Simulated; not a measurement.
# Zone-centre vibrations of H₂

H₂ in the orthorhombic space group Cmce, a = 5.132 Å, b = 4.608 Å and c = 4.611 Å. Zone-centre modes computed with PBEsol by linear response, at the computed lattice constants. Each line is drawn with a width of 8 cm⁻¹, chosen for the plot; the lines are those of transverse modes, and the longitudinal ones of polar modes lie higher.

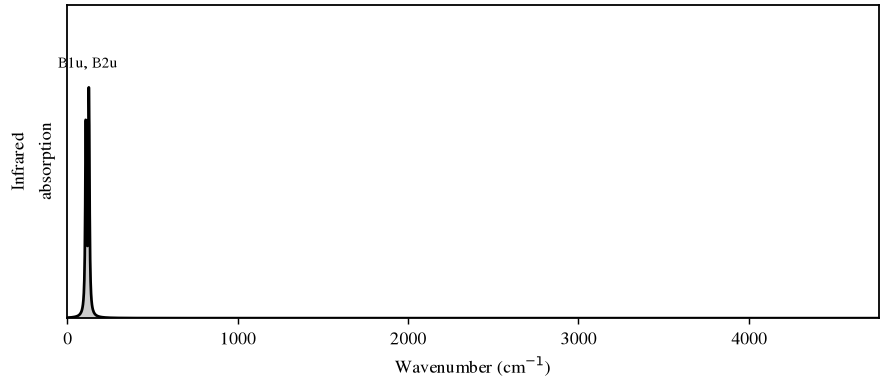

## Questions

1. At which wavenumber is the strongest infrared line?
2. How many lines does the infrared spectrum show, counting those above 3 % of the strongest?

## Answers

1. 127.8 cm⁻¹.
2. Two, although there are 9 optical modes at the zone centre.

Whether H₂ takes this structure at room conditions isn't tested here.

Cost of the run (DFPT phonons, PBEsol, H, 4 atoms, k-mesh 6×6×6, cutoff 420 eV): 6.8 s of wall time on 2 threads of Arm Neoverse V1, shared host.
